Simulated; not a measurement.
## Molecular dynamics, with input and output: CH₅FO₂Si (part 1 of 2)

The run: molecular dynamics of CH₅FO₂Si, SMILES OC[SiH](O)F. Method and program: RKS r2SCAN/6-31G*.

The geometry comes from this level: PBE0-D4/def2-TZVP. Figures and captions count atoms from 1; the log counts them from 0 in places.

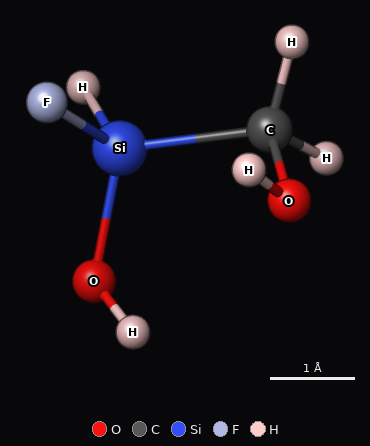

The structure as given in the input (ball-and-stick view, seen at a tilt).

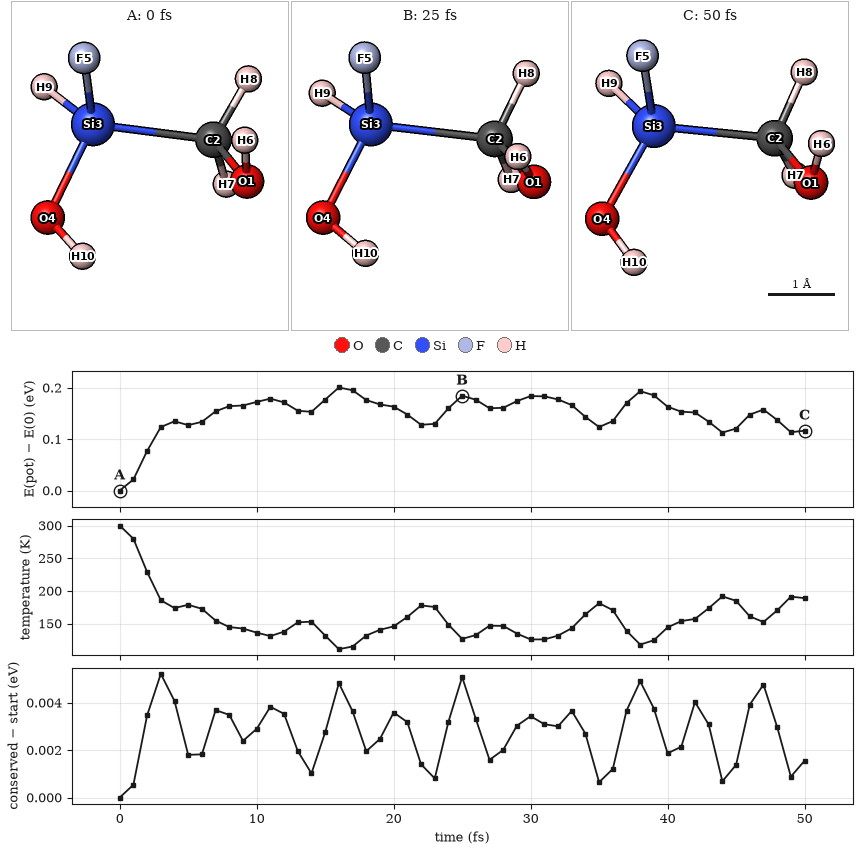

Frames of the molecular dynamics (ball-and-stick, seen at a tilt) above the curves, on which the letters mark them. The trajectory kept here has 51 frames over 50 fs. The temperature starts at 300 K, ranges from 111 to 300 K and averages 153 K over the second half. The potential energy ends 0.116 eV above its first value. The conserved quantity stays within 0.0052 eV. After an unweighted best fit of the last frame on the first, the root-mean-square displacement is 0.12 Å, and H6 has moved furthest (0.23 Å).

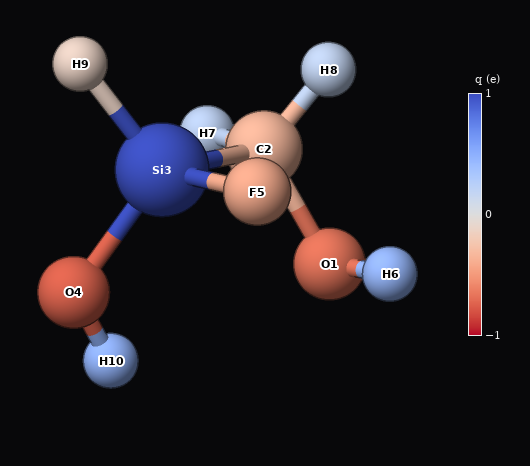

Mulliken charges, as the colour of each atom (ball-and-stick view, seen at a tilt; atoms are numbered from 1 in the order of the input). By element: O −0.72 to −0.65, C −0.33, Si +0.97, F −0.39 and H −0.12 to +0.45 e.

The input and output of the run follow.

## Input
```yaml
crystal:
  periodic: [false, false, false]
  atoms:
    - {symbol: O, position_ang: [-1.076584, -0.939804, -0.902908]}
    - {symbol: C, position_ang: [-0.313203, -0.939167, 0.309221]}
    - {symbol: Si, position_ang: [0.551291, 0.718518, 0.446692]}
    - {symbol: O, position_ang: [1.404973, 1.004900, -0.911600]}
    - {symbol: F, position_ang: [-0.632804, 1.791387, 0.590057]}
    - {symbol: H, position_ang: [-1.814468, -0.334048, -0.790320]}
    - {symbol: H, position_ang: [0.418778, -1.745669, 0.212587]}
    - {symbol: H, position_ang: [-0.934503, -1.182556, 1.180363]}
    - {symbol: H, position_ang: [1.463385, 0.901550, 1.594179]}
    - {symbol: H, position_ang: [1.016433, 0.673689, -1.725372]}
basis:
  gaussian: {orbitals: "6-31G*"}
hamiltonian: {xc: {name: r2SCAN}}
md: {timestep: 1 fs, n_steps: 50, ensemble: nve, temperature: 300, initial_velocities: maxwell_boltzmann, seed: 778}
```

Launch command:
```bash
dft run in.yaml --threads 4 --pin off --events-out ev --progress --plain --max-ram 10444MiB
```

## Output
```
Functional definition: r2SCAN
  name "r2SCAN"
  cite "Furness, Kaplan, Ning, Perdew & Sun, J. Phys. Chem. Lett. 11, 8208 (2020) doi:10.1021/acs.jpclett.0c02405"
  cite "Furness, Kaplan, Ning, Perdew & Sun, J. Phys. Chem. Lett. 11, 9248 (2020) doi:10.1021/acs.jpclett.0c03077"
  parent r2scan
  parameter k0 = 0.174
  parameter k1 = 0.065
  parameter a1 = 4.9479
  exchange = r2scan_x(k0 = k0, k1 = k1, a1 = a1)
  correlation = r2scan_c
995 factors; their error is unknown
mean field evaluation 1: about -15795.9092 eV, gradient 6.9e1 eV
mean field evaluation 2: about -15781.5183 eV, gradient 1.1e2 eV
mean field evaluation 4: about -15804.2247 eV, gradient 4.7e0 eV
mean field evaluation 8: about -15804.1991 eV, gradient 2.1e-1 eV
mean field evaluation 16: about -15804.1992 eV, gradient 3.5e-5 eV
mean field -15804.19915173 eV, -580.7936063553 hartree, gradient 3.5e-5 eV, S^2 0.000000; 0 other end points of the search recorded, 0 dependent functions left out
the calculation of the forces begins
reference -15804.19916092 eV, -580.7936066929 hartree; 25, 25 occupied and 64, 64 virtual orbitals, 995 factors
md step     0: t =     0.00 fs  T =   300.0 K  F+E_penalty+E_count = -15804.19915173 eV  E_kin = 0.310224 eV  conserved = -15803.88892774 eV  (26 SCF iters)
these checks for a lower state are left out or cut short: starts, cluster_reference, orbital_swaps, neighbouring_geometries, increment
995 factors; their error is unknown
mean field -15804.17766621 eV, -580.7928167768 hartree, gradient 1.7e-5 eV, S^2 0.000000; 0 other end points of the search recorded, 0 dependent functions left out
the calculation of the forces begins
reference -15804.17767542 eV, -580.7928171155 hartree; 25, 25 occupied and 64, 64 virtual orbitals, 995 factors
md step     1: t =     1.00 fs  T =   279.7 K  F+E_penalty+E_count = -15804.17766621 eV  E_kin = 0.289278 eV  conserved = -15803.88838805 eV  (29 SCF iters)
[... from here on the SCF iterations and repeated set-up lines of each step are left out, up to the last step ...]
md step     2: t =     2.00 fs  T =   228.9 K  F+E_penalty+E_count = -15804.12217910 eV  E_kin = 0.236716 eV  conserved = -15803.88546339 eV  (29 SCF iters)
md step     3: t =     3.00 fs  T =   185.6 K  F+E_penalty+E_count = -15804.07568326 eV  E_kin = 0.191972 eV  conserved = -15803.88371141 eV  (29 SCF iters)
md step     4: t =     4.00 fs  T =   173.7 K  F+E_penalty+E_count = -15804.06447077 eV  E_kin = 0.179618 eV  conserved = -15803.88485258 eV  (29 SCF iters)
md step     5: t =     5.00 fs  T =   178.7 K  F+E_penalty+E_count = -15804.07194044 eV  E_kin = 0.184814 eV  conserved = -15803.88712622 eV  (29 SCF iters)
md step     6: t =     6.00 fs  T =   172.6 K  F+E_penalty+E_count = -15804.06554555 eV  E_kin = 0.178440 eV  conserved = -15803.88710554 eV  (29 SCF iters)
md step     7: t =     7.00 fs  T =   154.6 K  F+E_penalty+E_count = -15804.04507753 eV  E_kin = 0.159839 eV  conserved = -15803.88523902 eV  (29 SCF iters)
md step     8: t =     8.00 fs  T =   144.6 K  F+E_penalty+E_count = -15804.03497631 eV  E_kin = 0.149536 eV  conserved = -15803.88544061 eV  (29 SCF iters)
md step     9: t =     9.00 fs  T =   142.4 K  F+E_penalty+E_count = -15804.03374361 eV  E_kin = 0.147208 eV  conserved = -15803.88653585 eV  (29 SCF iters)
md step    10: t =    10.00 fs  T =   136.1 K  F+E_penalty+E_count = -15804.02677620 eV  E_kin = 0.140746 eV  conserved = -15803.88603019 eV  (29 SCF iters)
md step    11: t =    11.00 fs  T =   130.8 K  F+E_penalty+E_count = -15804.02037122 eV  E_kin = 0.135273 eV  conserved = -15803.88509776 eV  (29 SCF iters)
md step    12: t =    12.00 fs  T =   137.6 K  F+E_penalty+E_count = -15804.02772496 eV  E_kin = 0.142327 eV  conserved = -15803.88539786 eV  (29 SCF iters)
md step    13: t =    13.00 fs  T =   151.8 K  F+E_penalty+E_count = -15804.04396702 eV  E_kin = 0.156999 eV  conserved = -15803.88696826 eV  (29 SCF iters)
md step    14: t =    14.00 fs  T =   152.9 K  F+E_penalty+E_count = -15804.04604833 eV  E_kin = 0.158139 eV  conserved = -15803.88790906 eV  (29 SCF iters)
md step    15: t =    15.00 fs  T =   131.6 K  F+E_penalty+E_count = -15804.02226457 eV  E_kin = 0.136086 eV  conserved = -15803.88617882 eV  (29 SCF iters)
md step    16: t =    16.00 fs  T =   110.8 K  F+E_penalty+E_count = -15803.99866238 eV  E_kin = 0.114560 eV  conserved = -15803.88410192 eV  (29 SCF iters)
md step    17: t =    17.00 fs  T =   114.9 K  F+E_penalty+E_count = -15804.00406140 eV  E_kin = 0.118775 eV  conserved = -15803.88528634 eV  (29 SCF iters)
md step    18: t =    18.00 fs  T =   131.7 K  F+E_penalty+E_count = -15804.02312461 eV  E_kin = 0.136150 eV  conserved = -15803.88697502 eV  (28 SCF iters)
md step    19: t =    19.00 fs  T =   140.5 K  F+E_penalty+E_count = -15804.03169459 eV  E_kin = 0.145240 eV  conserved = -15803.88645448 eV  (30 SCF iters)
md step    20: t =    20.00 fs  T =   145.6 K  F+E_penalty+E_count = -15804.03593419 eV  E_kin = 0.150594 eV  conserved = -15803.88534029 eV  (29 SCF iters)
md step    21: t =    21.00 fs  T =   160.2 K  F+E_penalty+E_count = -15804.05137003 eV  E_kin = 0.165623 eV  conserved = -15803.88574698 eV  (29 SCF iters)
md step    22: t =    22.00 fs  T =   177.7 K  F+E_penalty+E_count = -15804.07125060 eV  E_kin = 0.183726 eV  conserved = -15803.88752431 eV  (30 SCF iters)
md step    23: t =    23.00 fs  T =   175.4 K  F+E_penalty+E_count = -15804.06948024 eV  E_kin = 0.181358 eV  conserved = -15803.88812250 eV  (29 SCF iters)
md step    24: t =    24.00 fs  T =   148.3 K  F+E_penalty+E_count = -15804.03907623 eV  E_kin = 0.153347 eV  conserved = -15803.88572970 eV  (30 SCF iters)
md step    25: t =    25.00 fs  T =   126.5 K  F+E_penalty+E_count = -15804.01468207 eV  E_kin = 0.130839 eV  conserved = -15803.88384345 eV  (30 SCF iters)
md step    26: t =    26.00 fs  T =   132.4 K  F+E_penalty+E_count = -15804.02252988 eV  E_kin = 0.136915 eV  conserved = -15803.88561528 eV  (30 SCF iters)
md step    27: t =    27.00 fs  T =   146.7 K  F+E_penalty+E_count = -15804.03903167 eV  E_kin = 0.151695 eV  conserved = -15803.88733701 eV  (30 SCF iters)
md step    28: t =    28.00 fs  T =   146.4 K  F+E_penalty+E_count = -15804.03830257 eV  E_kin = 0.151385 eV  conserved = -15803.88691715 eV  (29 SCF iters)
md step    29: t =    29.00 fs  T =   134.7 K  F+E_penalty+E_count = -15804.02514255 eV  E_kin = 0.139247 eV  conserved = -15803.88589533 eV  (29 SCF iters)
md step    30: t =    30.00 fs  T =   125.7 K  F+E_penalty+E_count = -15804.01544235 eV  E_kin = 0.129947 eV  conserved = -15803.88549576 eV  (30 SCF iters)
md step    31: t =    31.00 fs  T =   125.7 K  F+E_penalty+E_count = -15804.01586251 eV  E_kin = 0.130028 eV  conserved = -15803.88583430 eV  (29 SCF iters)
md step    32: t =    32.00 fs  T =   131.5 K  F+E_penalty+E_count = -15804.02194158 eV  E_kin = 0.136018 eV  conserved = -15803.88592341 eV  (29 SCF iters)
md step    33: t =    33.00 fs  T =   142.8 K  F+E_penalty+E_count = -15804.03296629 eV  E_kin = 0.147692 eV  conserved = -15803.88527408 eV  (29 SCF iters)
md step    34: t =    34.00 fs  T =   164.1 K  F+E_penalty+E_count = -15804.05590537 eV  E_kin = 0.169673 eV  conserved = -15803.88623214 eV  (29 SCF iters)
md step    35: t =    35.00 fs  T =   181.2 K  F+E_penalty+E_count = -15804.07563741 eV  E_kin = 0.187356 eV  conserved = -15803.88828167 eV  (29 SCF iters)
md step    36: t =    36.00 fs  T =   170.5 K  F+E_penalty+E_count = -15804.06404360 eV  E_kin = 0.176323 eV  conserved = -15803.88772053 eV  (30 SCF iters)
md step    37: t =    37.00 fs  T =   138.8 K  F+E_penalty+E_count = -15804.02883798 eV  E_kin = 0.143573 eV  conserved = -15803.88526523 eV  (29 SCF iters)
md step    38: t =    38.00 fs  T =   117.8 K  F+E_penalty+E_count = -15804.00586213 eV  E_kin = 0.121838 eV  conserved = -15803.88402460 eV  (28 SCF iters)
md step    39: t =    39.00 fs  T =   124.5 K  F+E_penalty+E_count = -15804.01387933 eV  E_kin = 0.128708 eV  conserved = -15803.88517147 eV  (30 SCF iters)
md step    40: t =    40.00 fs  T =   144.1 K  F+E_penalty+E_count = -15804.03611103 eV  E_kin = 0.149051 eV  conserved = -15803.88705959 eV  (30 SCF iters)
md step    41: t =    41.00 fs  T =   153.8 K  F+E_penalty+E_count = -15804.04578749 eV  E_kin = 0.159002 eV  conserved = -15803.88678502 eV  (28 SCF iters)
md step    42: t =    42.00 fs  T =   157.1 K  F+E_penalty+E_count = -15804.04731586 eV  E_kin = 0.162413 eV  conserved = -15803.88490248 eV  (29 SCF iters)
md step    43: t =    43.00 fs  T =   173.4 K  F+E_penalty+E_count = -15804.06519244 eV  E_kin = 0.179347 eV  conserved = -15803.88584563 eV  (30 SCF iters)
md step    44: t =    44.00 fs  T =   191.6 K  F+E_penalty+E_count = -15804.08637263 eV  E_kin = 0.198131 eV  conserved = -15803.88824182 eV  (30 SCF iters)
md step    45: t =    45.00 fs  T =   184.8 K  F+E_penalty+E_count = -15804.07862867 eV  E_kin = 0.191079 eV  conserved = -15803.88754983 eV  (29 SCF iters)
md step    46: t =    46.00 fs  T =   160.9 K  F+E_penalty+E_count = -15804.05143636 eV  E_kin = 0.166429 eV  conserved = -15803.88500785 eV  (29 SCF iters)
md step    47: t =    47.00 fs  T =   152.3 K  F+E_penalty+E_count = -15804.04167127 eV  E_kin = 0.157508 eV  conserved = -15803.88416306 eV  (30 SCF iters)
md step    48: t =    48.00 fs  T =   170.2 K  F+E_penalty+E_count = -15804.06193538 eV  E_kin = 0.175984 eV  conserved = -15803.88595156 eV  (30 SCF iters)
```

Run time: the run behind this (10 atoms in its input) needed 56 s (wall time) on 4 threads (processor not recorded). The program was a development build.
